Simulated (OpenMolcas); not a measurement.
# Si5H12 (SMILES [SiH3][Si]([SiH3])([SiH3])[SiH3]), step by step, part 3 of 3

OpenMolcas 26.06.

## Step 6: The energy along one coordinate at MC-PDFT[tPBE](2,2)/ANO-R1 (sfX2C, RICD fitting) (run 5)

step5.input

```
* H12Si5 MC-PDFT
>>> EXPORT MOLCAS_PRINT=2
>>> COPY $CurrDir/step2.RasOrb $Project.RasOrb
>>> ForEach K in (1, 2, 3, 4, 5, 6, 7, 8, 9)

&GATEWAY
  COORD
  $CurrDir/point$K.xyz
  BASIS
  ANO-R1
  GROUP
  NoSym
  RICD

&SEWARD

&RASSCF
  FILEORB
  $Project.RasOrb
  SPIN
  1
  NACTEL
  2 0 0
  INACTIVE
  40
  RAS2
  2
  ORBLISTING
  Nothing

&MCPDFT
  KSDFT
  T:PBE
>>> EndDo
```

Run with:

```sh
export MOLCAS_MEM=1860
pymolcas step5.input > step5.log
```

Standard output:

```text
--- Start Module: gateway ---

                                              &GATEWAY

                       available to each process: 1.9 GB of memory, 1 thread

++    Symmetry information:
      ---------------------

                    Character Table for C1

                             E
                    a        1  x, y, xy, Rz, z, xz, Ry, yz, Rx, I
--

++    Basis set information:
      ----------------------

      Basis set label: SI.ANO-R...4S3P1D.

      Electronic valence basis set:
      ------------------
      Associated Effective Charge  14.000000 au
      Associated Actual Charge     14.000000 au
      Nuclear Model: Finite nucleus - Gaussian distribution
        Gaussian exponent, Xi/bohr**(-2):  4.34677E+08

      Shell  nPrim  nBasis  Cartesian Spherical Contaminant
         s      16       4        X
         p      11       3        X
         d       7       1                 X

      Basis set label: H.ANO-R...2S1P.

      Electronic valence basis set:
      ------------------
      Associated Effective Charge   1.000000 au
      Associated Actual Charge      1.000000 au
      Nuclear Model: Finite nucleus - Gaussian distribution
        Gaussian exponent, Xi/bohr**(-2):  2.12482E+09

      Shell  nPrim  nBasis  Cartesian Spherical Contaminant
         s       7       2        X
         p       4       1        X
--

++    Molecular structure info:
      -------------------------

                    ************************************************
                    **** Cartesian Coordinates / bohr, angstrom ****
                    ************************************************

     Center  Label                x              y              z                     x              y              z
        1      SI1             -0.634852       1.983704      -3.377077             -0.335949       1.049731      -1.787072
        2      SI2             -0.003590      -0.002079       0.004724             -0.001900      -0.001100       0.002500
        3      SI3              4.186688       0.555202       1.274242              2.215500       0.293800       0.674300
[... 13 lines of this table left out ...]
       17      H17             -2.245562       4.278340       3.557787             -1.188300       2.264000       1.882700

                    *************************************************
                    **** InterNuclear Distances / bohr, angstrom ****
                    *************************************************

     Atom centers         bohr        angstrom
   12 H12       4 SI4     2.811551        1.487809
   15 H15       5 SI5
   11 H11       3 SI3     2.811580        1.487824
    9 H9        3 SI3     2.811648        1.487860
   14 H14       4 SI4
    6 H6        1 SI1     2.811732        1.487905
    8 H8        1 SI1
   10 H10       3 SI3
   16 H16       5 SI5
    7 H7        1 SI1     2.811818        1.487950
   17 H17       5 SI5
   13 H13       4 SI4     2.811941        1.488015
    2 SI2       1 SI1     3.972204        2.102000
    3 SI3       2 SI2     4.413692        2.335625
[... 5 lines of this table left out ...]
    7 H7        6 H6      4.569243        2.417939
    8 H8        7 H7
   16 H16      15 H15
   11 H11      10 H10     4.569274        2.417956
    8 H8        6 H6      4.569312        2.417976
   11 H11       9 H9      4.569325        2.417983
[... 5 lines of this table left out ...]
    8 H8        2 SI2     5.605749        2.966434
--

            Nuclear Potential Energy            508.76050117 au

--- Stop Module: gateway /rc=_RC_ALL_IS_WELL_ ---

--- Start Module: seward ---

                                              &SEWARD

                       available to each process: 1.9 GB of memory, 1 thread

               SEWARD will generate:
                  Multipole Moment integrals up to order  2
                  Kinetic Energy integrals
                  Nuclear Attraction integrals (finite nuclei - Gaussian type)
                  One-Electron Hamiltonian integrals
                  Velocity integrals
                  Relativistic X2C integrals
                  Orbital angular momentum around (  0.0118  -0.0458   0.0813 )
                  Velocity quadrupole around (  0.0118  -0.0458   0.0813 )
                  Atomic mean-field integrals
                  RI decomposed two-electron repulsion integrals stored Cholesky style
                   - acCD auxiliary basis
                   - CD Threshold:   1.00E-04

                   Integrals are discarded if absolute value <: 1.00E-14
                   Integral cutoff threshold is set to       <: 1.00E-16

            Nuclear Potential Energy            508.76050117 au

      Basis set specifications :
      Symmetry species         a
      Basis functions          150

--- Stop Module: seward /rc=_RC_ALL_IS_WELL_ ---
--- Module seward spent 14 seconds ---

--- Start Module: rasscf ---

                                              &RASSCF

                       available to each process: 1.9 GB of memory, 1 thread

      Header of the ONEINT file:
      --------------------------

      OrdInt status: non-squared

[... 90 lines left out ...]
      Convergence after 12 iterations
[... 12 lines left out ...]
      conf/sym  11     Coeff  Weight
[... 14 lines left out ...]
      RASSCF energy for state  1                  -1454.68974673
[... 47 lines left out ...]
      Dipole Moment (debye):
[... 138 lines left out ...]
      Wave function energy weight                0.00
[... 221 lines left out ...]
      Nuclear repulsion energy =  497.67530597
[... 90 lines left out ...]
      printout of CI-coefficients larger than  0.05 for root  1
[... 9 lines left out ...]
      *                                                    Final results                                                     *
[... 19 lines left out ...]
::    RASSCF root number  1 Total energy:  -1454.71326813
[... 117 lines left out ...]
      Spin density orbitals for root   1 are written to the SPDORB.1 file
[... 117 lines left out ...]
      Total MCPDFT energy for state   1                                 -1456.93864992
[... 241 lines left out ...]
      Convergence after 11 iterations
[... 12 lines left out ...]
      conf/sym  11     Coeff  Weight
[... 14 lines left out ...]
      RASSCF energy for state  1                  -1454.71115806
[... 47 lines left out ...]
      Dipole Moment (debye):
[... 138 lines left out ...]
      Wave function energy weight                0.00
[... 223 lines left out ...]
      Nuclear repulsion energy =  475.32161955
[... 90 lines left out ...]
      printout of CI-coefficients larger than  0.05 for root  1
[... 9 lines left out ...]
      *                                                    Final results                                                     *
[... 19 lines left out ...]
::    RASSCF root number  1 Total energy:  -1454.68995408
[... 117 lines left out ...]
      Spin density orbitals for root   1 are written to the SPDORB.1 file
[... 117 lines left out ...]
      Total MCPDFT energy for state   1                                 -1456.90695839
[... 240 lines left out ...]
      Convergence after 11 iterations
[... 12 lines left out ...]
      conf/sym  11     Coeff  Weight
[... 14 lines left out ...]
      RASSCF energy for state  1                  -1454.65760154
[... 47 lines left out ...]
      Dipole Moment (debye):
[... 138 lines left out ...]
      Wave function energy weight                0.00
[... 222 lines left out ...]
      Nuclear repulsion energy =  447.15977346
[... 90 lines left out ...]
      printout of CI-coefficients larger than  0.05 for root  1
[... 9 lines left out ...]
      *                                                    Final results                                                     *
[... 19 lines left out ...]
::    RASSCF root number  1 Total energy:  -1454.63119003
[... 117 lines left out ...]
      Spin density orbitals for root   1 are written to the SPDORB.1 file
[... 117 lines left out ...]
      Total MCPDFT energy for state   1                                 -1456.83702852
[... 240 lines left out ...]
      Convergence after 11 iterations
[... 12 lines left out ...]
      conf/sym  11     Coeff  Weight
[... 14 lines left out ...]
      RASSCF energy for state  1                  -1454.61979466
[... 47 lines left out ...]
      Dipole Moment (debye):
[... 138 lines left out ...]
      Wave function energy weight                0.00
[... 222 lines left out ...]
      Nuclear repulsion energy =  419.82438403
[... 90 lines left out ...]
      printout of CI-coefficients larger than  0.05 for root  1
[... 9 lines left out ...]
      *                                                    Final results                                                     *
[... 19 lines left out ...]
::    RASSCF root number  1 Total energy:  -1454.61705385
[... 117 lines left out ...]
      Spin density orbitals for root   1 are written to the SPDORB.1 file
[... 117 lines left out ...]
      Total MCPDFT energy for state   1                                 -1456.81809217
[... 241 lines left out ...]
      Convergence after  6 iterations
[... 12 lines left out ...]
      conf/sym  11     Coeff  Weight
[... 14 lines left out ...]
      RASSCF energy for state  1                  -1454.61674411
[... 47 lines left out ...]
      Dipole Moment (debye):
[... 55 lines left out ...]
      NBO located      0.998 non-bonded electrons on atom SI2
      NBO located      1.000 non-bonded electrons on atom SI2
      NBO located      1.000 non-bonded electrons on atom SI2
      NBO located      0.999 non-bonded electrons on atom SI2
      NBO located      0.999 non-bonded electrons on atom SI2
      NBO located      0.974 non-bonded electrons on atom SI3
      NBO located      1.000 non-bonded electrons on atom SI3
      NBO located      0.999 non-bonded electrons on atom SI3
      NBO located      0.992 non-bonded electrons on atom SI3
      NBO located      0.992 non-bonded electrons on atom SI3
      NBO located      0.974 non-bonded electrons on atom SI4
      NBO located      1.000 non-bonded electrons on atom SI4
      NBO located      0.999 non-bonded electrons on atom SI4
      NBO located      0.992 non-bonded electrons on atom SI4
      NBO located      0.992 non-bonded electrons on atom SI4
      NBO located      0.974 non-bonded electrons on atom SI5
      NBO located      1.000 non-bonded electrons on atom SI5
      NBO located      0.999 non-bonded electrons on atom SI5
      NBO located      0.992 non-bonded electrons on atom SI5
      NBO located      0.992 non-bonded electrons on atom SI5
      The remaining    3.146 electrons are to be considered as diffuse
--

--

      Average orbitals are written to the RASORB file
      Natural orbitals for root   1 are written to the RASORB.1 file
      Spin density orbitals for root   1 are written to the SPDORB.1 file

--- Stop Module: rasscf /rc=_RC_ALL_IS_WELL_ ---
--- Module rasscf spent 15 seconds ---

--- Start Module: mcpdft ---

                                              &MCPDFT

                       available to each process: 1.9 GB of memory, 1 thread

 ###############################################################################
 ###    WARNING: Deprecation warning: KSDF should be replaced                ###
 ###    with FUNC keyword                                                    ###
 ###############################################################################

++    Wave function specifications:
      -----------------------------

      Number of closed shell electrons          80
      Number of electrons in active shells       2
      Max number of holes in RAS1 space          0
      Max nr of electrons in RAS3 space          0
      Number of inactive orbitals               40
      Number of active orbitals                  2
      Number of secondary orbitals             108
      Spin quantum number                      0.0
      State symmetry                             1
      Number of CSFs                             3
      Number of RASSCF root(s) available         1
--

++    Orbital specifications:
      -----------------------

      Symmetry species                           1
                                                 a
      Frozen orbitals                            0
      Inactive orbitals                         40
      Active orbitals                            2
      RAS1 orbitals                              0
      RAS2 orbitals                              2
      RAS3 orbitals                              0
      Secondary orbitals                       108
      Deleted orbitals                           0
      Number of basis functions                150
--

++    MCPDFT specifications:
      ----------------------

      Cholesky decomposition                     On
      Type of calculation                        MC-PDFT
      On-Top Functional                          T:PBE
      Exchange scaling factor                    1.00
      Correlation scaling factor                 1.00
      Wave function energy weight                0.00
--

      Numerical integration parameters
      --------------------------------
      Radial quadrature type:                         MHL
      Size of radial grid:                            75
      Lebedev angular grid:                           29
      Angular grid pruned with the crowding factor:  3.00E+00
                                 and fading factor:  6.00E+00
      Screening threshold for integral computation:   1.00E-11
      Radial quadrature accuracy:                     1.00E-25
      Maximum batch size:                             128
      AO values are stored on disk

++    DFT functional specifications:
      ------------------------------
      Using Libxc version: 6.2.2
      Please cite the following reference:
      S. Lehtola, C. Steigemann, M. J.T. Oliveira, and M. A.L. Marques.,  SoftwareX 7, 1–5 (2018) doi:10.1016/j.softx.2017.11.002

      * Perdew, Burke & Ernzerhof
        - J. P. Perdew, K. Burke, and M. Ernzerhof.,  Phys. Rev. Lett. 77, 3865 (1996) doi:10.1103/PhysRevLett.77.3865
        - J. P. Perdew, K. Burke, and M. Ernzerhof.,  Phys. Rev. Lett. 78, 1396 (1997) doi:10.1103/PhysRevLett.78.1396
      * Perdew, Burke & Ernzerhof
        - J. P. Perdew, K. Burke, and M. Ernzerhof.,  Phys. Rev. Lett. 77, 3865 (1996) doi:10.1103/PhysRevLett.77.3865
        - J. P. Perdew, K. Burke, and M. Ernzerhof.,  Phys. Rev. Lett. 78, 1396 (1997) doi:10.1103/PhysRevLett.78.1396
--
   File JOBOLD not found -- use JOBIPH.
      The MO-coefficients are taken from the file:
      JOBIPH
 Reference MC-SCF energies taken from JOBIPH

++    MC-PDFT RESULTS, STATE 0001
      ---------------------------

      MCSCF reference energy                                            -1454.61674411

      Integrated total density:                                                 82.000
      Integrated alpha density before functional transformation:                41.000
      Integrated  beta density before functional transformation:                41.000
      Integrated alpha density  after functional transformation:                41.999
      Integrated  beta density  after functional transformation:                40.001
      Integrated alpha tau     before functional transformation:                 0.000
      Integrated  beta tau     before functional transformation:                 0.000
      Integrated alpha tau      after functional transformation:                 0.000
      Integrated  beta tau      after functional transformation:                 0.000
      NOTE:
      Densities after transformation are intermediate quantities
      and should not be interpreted as real spin densities

      Exchange energy scaling factor                                          1.000000
      Correlation energy scaling factor                                       1.000000

      Integrated alpha exchange energy                                      -53.212191
      Integrated beta  exchange energy                                      -52.521823
      Integrated  correlation   energy                                       -2.897412

      Nuclear Repulsion energy                                            404.77652069
      CASSCF contribution energy                                        -1348.18643637
      On-top energy                                                      -108.63142714

      Total MCPDFT energy for state   1                                 -1456.81786351
--

::    MCPDFT root number  1 Total energy:  -1456.81786351

--- Stop Module: mcpdft /rc=_RC_ALL_IS_WELL_ ---
--- Module mcpdft spent 7 seconds ---

>>> END FOREACH

.##################.
.# Happy landing! #.
.##################.

    Timing: Wall=452.73 User=432.36 System=18.77
```

Wall time 7.6 min (1 thread of AMD EPYC 7R43 (Zen 3), shared host); peak memory 0.13 GiB.

The scan, from its lowest point:

| Si2–Si1 (Å) | energy (kJ/mol) |
| --- | --- |
| 2.102 | 42.7 |
| 2.336 | 0.0 |
| 2.569 | 17.0 |
| 2.920 | 83.2 |
| 3.387 | 180.5 |
| 3.971 | 266.8 |
| 4.672 | 307.4 |
| 5.606 | 316.5 |
| 7.007 | 317.1 |

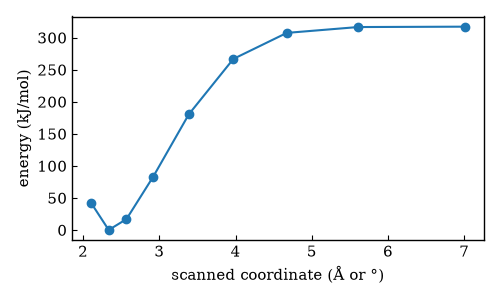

Energy along the scan.

## Step 7: Outcome

What follows sums up all 3 parts.

```
                                                   quantity           value
                             run 1, HF/ANO-R0: total energy  -1453.44824 Eh
                            run 1, HF/ANO-R0: dipole moment          0.01 D
                              run 1, HF/ANO-R0: HOMO energy       -12.71 eV
                              run 1, HF/ANO-R0: LUMO energy         1.51 eV
                            run 1, HF/ANO-R0: HOMO–LUMO gap        14.22 eV
                    run 2, CASSCF(2,2)/ANO-R1: total energy  -1454.71326 Eh
  run 2, CASSCF(2,2)/ANO-R1: dipole moment (CASSCF density)          0.01 D
       run 3, CASPT2(2,2)/ANO-R1: lowest energy of the scan  -1455.21225 Eh
    run 4, SC-NEVPT2(2,2)/ANO-R1: lowest energy of the scan  -1455.20728 Eh
run 5, MC-PDFT[tPBE](2,2)/ANO-R1: lowest energy of the scan  -1456.93865 Eh
```
